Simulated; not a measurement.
**C₄H₇FO: inputs that go wrong**

3 inputs were typed for C₄H₇FO. Each is run as it stands; the log then has to tell whether the result can be used.

The runs use an electronic-structure code, Gaussian basis; the settings change from run to run.

## (1) The molecule

The structure was relaxed beforehand with PBE0-D4 in a triple-zeta def2 set.

SMILES `FC1CCOC1`, 13 atoms, charge 0, spin multiplicity 1.

Atoms are counted from 1 here; the program's logs count them from 0.

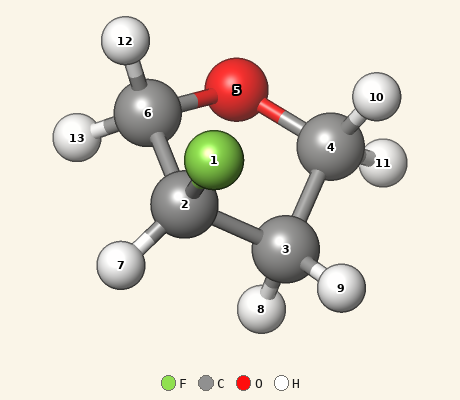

The geometry (fluorine green, carbon grey, oxygen red, hydrogen white); atoms are numbered from 1 in the order of the file.

## (2) Attempt 1

File in.yaml:

```yaml
crystal:
  periodic: [false, false, false]
  atoms:
    - {symbol: F, position_ang: [-0.791142, 0.998957, 1.653079]}
    - {symbol: C, position_ang: [-0.894880, 0.566258, 0.260976]}
    - {symbol: C, position_ang: [-0.561220, -0.985848, 0.168263]}
    - {symbol: C, position_ang: [1.030868, -0.956440, 0.085110]}
    - {symbol: O, position_ang: [1.338966, 0.215581, -0.777059]}
    - {symbol: C, position_ang: [0.273323, 1.239012, -0.597823]}
    - {symbol: H, position_ang: [-1.947039, 0.848159, -0.095680]}
    - {symbol: H, position_ang: [-1.003475, -1.416230, -0.799638]}
    - {symbol: H, position_ang: [-0.982457, -1.564023, 1.061667]}
    - {symbol: H, position_ang: [1.492031, -0.824328, 1.133837]}
    - {symbol: H, position_ang: [1.488379, -1.885928, -0.403636]}
    - {symbol: H, position_ang: [0.675249, 2.160470, -0.039050]}
    - {symbol: H, position_ang: [-0.097075, 1.567818, -1.634508]}
basis:
  gaussian: {orbitals: def2-mTZVPP, final_grid: {core_spheres: 1, valence_spheres: 1, degree: 1}}
hamiltonian: {xc: {name: PBE}}
output: {forces: true}
```

Command:

```console
$ dft run in.yaml --threads 4 --pin off --events-out ev --progress --plain --max-ram 10444MiB
```

What it wrote:

```text
Functional definition: PBE
  name "PBE"
  cite "Perdew, Burke & Ernzerhof, Phys. Rev. Lett. 77, 3865 (1996) doi:10.1103/PhysRevLett.77.3865"
  parent pbe
  parameter kappa = 0.804
  parameter beta = 0.06672455060314922
  exchange = pbe_x(kappa = kappa, mu = beta*pi^2/3)
  correlation = pbe_c(beta = beta)
1445 factors; their error is unknown
mean field evaluation 1: about -9008.3713 eV, gradient 6.5e1 eV
mean field evaluation 2: about -8990.2607 eV, gradient 1.1e2 eV
mean field evaluation 4: about -9017.8608 eV, gradient 1.0e1 eV
mean field evaluation 8: about -8961.8586 eV, gradient 2.5e2 eV
mean field evaluation 16: about -9040.1383 eV, gradient 3.1e1 eV
mean field evaluation 32: about -9052.4732 eV, gradient 2.2e1 eV
mean field evaluation 64: about -9054.6775 eV, gradient 2.1e0 eV
a density is far from that of the atoms, so the factors are made again for it
1841 factors; integrals over basis functions are off by at most 7.9e-4 eV
mean field -9055.53667195 eV, -332.7848346310 hartree, gradient 2.2e-5 eV, S^2 0.000000; 0 other end points of the search recorded, 0 dependent functions left out
the calculation of the forces begins
reference -9055.53689367 eV, -332.7848427791 hartree; 24, 24 occupied and 135, 135 virtual orbitals, 1841 factors
Total energy: -9055.53689367 eV, -332.7848427791 hartree
Atom 0 at    -0.791142     0.998957     1.653079 Å, force    18.790089   -10.359865   -37.068000 eV/Å
Atom 1 at    -0.894880     0.566258     0.260976 Å, force   -20.757245    -2.668915     3.614307 eV/Å
Atom 2 at    -0.561220    -0.985848     0.168263 Å, force     8.460406    18.523317   -14.760005 eV/Å
Atom 3 at     1.030868    -0.956440     0.085110 Å, force    11.159517     9.191557    -2.764036 eV/Å
Atom 4 at     1.338966     0.215581    -0.777059 Å, force   -71.841834   -41.653680    43.878854 eV/Å
Atom 5 at     0.273323     1.239012    -0.597823 Å, force    16.548278     3.449228    17.725988 eV/Å
Atom 6 at    -1.947039     0.848159    -0.095680 Å, force     0.685823     2.397399    -0.808000 eV/Å
Atom 7 at    -1.003475    -1.416230    -0.799638 Å, force     1.043362     9.174121    -0.965628 eV/Å
Atom 8 at    -0.982457    -1.564023     1.061667 Å, force    -0.052656     0.760617    -7.685487 eV/Å
Atom 9 at     1.492031    -0.824328     1.133837 Å, force    21.363447    22.540169   -13.900117 eV/Å
Atom 10 at     1.488379    -1.885928    -0.403636 Å, force     3.656008     8.852654    -0.534869 eV/Å
Atom 11 at     0.675249     2.160470    -0.039050 Å, force     5.170849    -1.369935     4.802564 eV/Å
Atom 12 at    -0.097075     1.567818    -1.634508 Å, force     5.773956   -18.836668     8.464429 eV/Å
Dipole moment:    -2.103128    -1.424578    -0.934833 e Å
```

Run time: 13 s. Hardware: 4 threads of AMD EPYC 7R43, shared host; peak memory 0.39 GiB.

**Diagnosis.** The run converged, but a converged run isn't a right one. The integration grid is far too coarse. Its coordinates are also moved off the relaxed structure. Its energy carries the error of the grid. Cure: drop final_grid and take the default grid.

## (3) Attempt 2

File in.yaml:

```yaml
crystal:
  periodic: [true, true, true]
  atoms:
    - {symbol: F, position_ang: [-0.727526, 0.967810, 1.499169]}
    - {symbol: C, position_ang: [-0.901980, 0.523912, 0.278173]}
    - {symbol: C, position_ang: [-0.561829, -0.960411, 0.152116]}
    - {symbol: C, position_ang: [0.958632, -0.920110, 0.029063]}
    - {symbol: O, position_ang: [1.256901, 0.240843, -0.778863]}
    - {symbol: C, position_ang: [0.286135, 1.163601, -0.568175]}
    - {symbol: H, position_ang: [-1.873189, 0.818297, -0.100224]}
    - {symbol: H, position_ang: [-0.962690, -1.303671, -0.808465]}
    - {symbol: H, position_ang: [-0.945276, -1.467549, 1.023537]}
    - {symbol: H, position_ang: [1.455615, -0.780753, 1.100274]}
    - {symbol: H, position_ang: [1.415980, -1.780109, -0.381942]}
    - {symbol: H, position_ang: [0.620614, 2.075476, -0.057042]}
    - {symbol: H, position_ang: [-0.092423, 1.534473, -1.551861]}
basis:
  gaussian: {orbitals: def2-SVPD, fitting: {mean_field: def2-universal-jkfit}}
hamiltonian: {xc: {name: B3LYP5}}
output: {forces: true}
```

Launched as before.

What it wrote:

```text
Error: YAML parse error: error: line 2 column 3: crystal: missing field `lattice` (a structure is typed as `lattice` and `atoms`, a molecule's as `atoms` in Å alone, or read from a run's directory, `checkpoint`)
 --> <input>:2:3
  |
1 | crystal:
2 |   periodic: [true, true, true]
  |   ^ crystal: missing field `lattice` (a structure is typed as `lattice` and `atoms`, a molecule's as `atoms` in Å alone, or read from a run's directory, `checkpoint`)
3 |   atoms:
4 |     - {symbol: F, position_ang: [-0.727526, 0.967810, 1.499169]}
  |
```

It took 0.06 s on 4 threads of AMD EPYC 7R43, shared host.

What is wrong: Refused before any calculation. The molecule is marked periodic without a cell. Its coordinates are also moved off the relaxed structure. Cure: set periodic to false, or give a lattice.

## (4) Attempt 3

File in.yaml:

```yaml
crystal:
  periodic: [false, false, false]
  atoms:
    - {symbol: F, position_ang: [-0.527428, 0.570833, 1.102052]}
    - {symbol: C, position_ang: [-0.511360, 0.377505, 0.173984]}
    - {symbol: C, position_ang: [-0.320697, -0.657232, 0.112176]}
    - {symbol: C, position_ang: [0.589067, -0.637627, 0.048634]}
    - {symbol: O, position_ang: [0.892644, 0.123189, -0.518039]}
    - {symbol: C, position_ang: [0.156184, 0.826008, -0.341613]}
    - {symbol: H, position_ang: [-1.112594, 0.565440, -0.063786]}
    - {symbol: H, position_ang: [-0.668983, -0.809274, -0.533092]}
    - {symbol: H, position_ang: [-0.654971, -1.042682, 0.707778]}
    - {symbol: H, position_ang: [0.852589, -0.549552, 0.647907]}
    - {symbol: H, position_ang: [0.850502, -1.077673, -0.230649]}
    - {symbol: H, position_ang: [0.385857, 1.440314, -0.026033]}
    - {symbol: H, position_ang: [-0.064717, 0.895896, -0.934004]}
basis:
  gaussian: {orbitals: def2-SVPD, final_grid: {core_spheres: 5, valence_spheres: 4, degree: 11}}
hamiltonian: {xc: {name: r2SCAN50}, dispersion: d3bjatm}
```

The command is unchanged.

What it wrote:

```text
Functional definition: r2SCAN50
  name "r2SCAN50"
  cite "Bursch, Neugebauer, Ehlert & Grimme, J. Chem. Phys. 156, 134105 (2022) doi:10.1063/5.0086040"
  cite "Furness, Kaplan, Ning, Perdew & Sun, J. Phys. Chem. Lett. 11, 8208 (2020) doi:10.1021/acs.jpclett.0c02405"
  cite "Furness, Kaplan, Ning, Perdew & Sun, J. Phys. Chem. Lett. 11, 9248 (2020) doi:10.1021/acs.jpclett.0c03077"
  parent r2scan
  parameter a = 0.5
  parameter k0 = 0.174
  parameter k1 = 0.065
  parameter a1 = 4.9479
  exchange = (1 - a)*r2scan_x(k0 = k0, k1 = k1, a1 = a1) + a*exact_x
  correlation = r2scan_c
1632 factors; their error is unknown
mean field evaluation 1: about -8858.1482 eV, gradient 1.3e2 eV
mean field evaluation 2: about -8848.6174 eV, gradient 1.5e2 eV
mean field evaluation 4: about -8884.9369 eV, gradient 6.4e0 eV
mean field evaluation 8: about -8885.1009 eV, gradient 1.7e0 eV
mean field evaluation 16: about -8885.2456 eV, gradient 3.3e-3 eV
a density is far from that of the atoms, so the factors are made again for it
1824 factors; integrals over basis functions are off by at most 3.1e-4 eV
mean field -8885.24606402 eV, -326.5267702165 hartree, gradient 9.3e-6 eV, S^2 0.000000; 0 other end points of the search recorded, 0 dependent functions left out
reference -8885.24608194 eV, -326.5267708750 hartree; 24, 24 occupied and 158, 158 virtual orbitals, 1824 factors
Total energy: -8885.33834096 eV, -326.5301613316 hartree
```

Run time: 7.5 s. Hardware: 4 threads of AMD EPYC 7R43, shared host; peak memory 0.57 GiB.

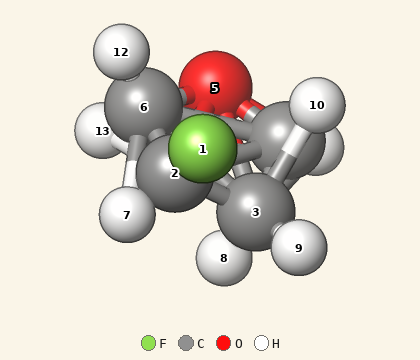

The geometry of this input.

**Diagnosis.** The run converged, but a converged run isn't a right one. The geometry is squeezed well below its size. The shortest distance is 0.58 Å (C4–H11), against 1.09 Å in the relaxed molecule. Its energy is no property of the relaxed molecule. Fix: use the relaxed coordinates.

## (5) How the tries ended

```csv
attempt,level,ended,cause,time
1,PBE/def2-mTZVPP,converged,the integration grid is far too coarse,13 s
2,B3LYP5/def2-SVPD,refused,the molecule is marked periodic without a cell,0.06 s
3,r2SCAN50/def2-SVPD,converged,the geometry is squeezed well below its size,7.5 s
```

**Reading.** 2 converged, 1 refused. A refusal costs next to no computing time. The dangerous case is the input that converges on a wrong geometry, charge, spin, basis or grid: often only a look at the input shows it.
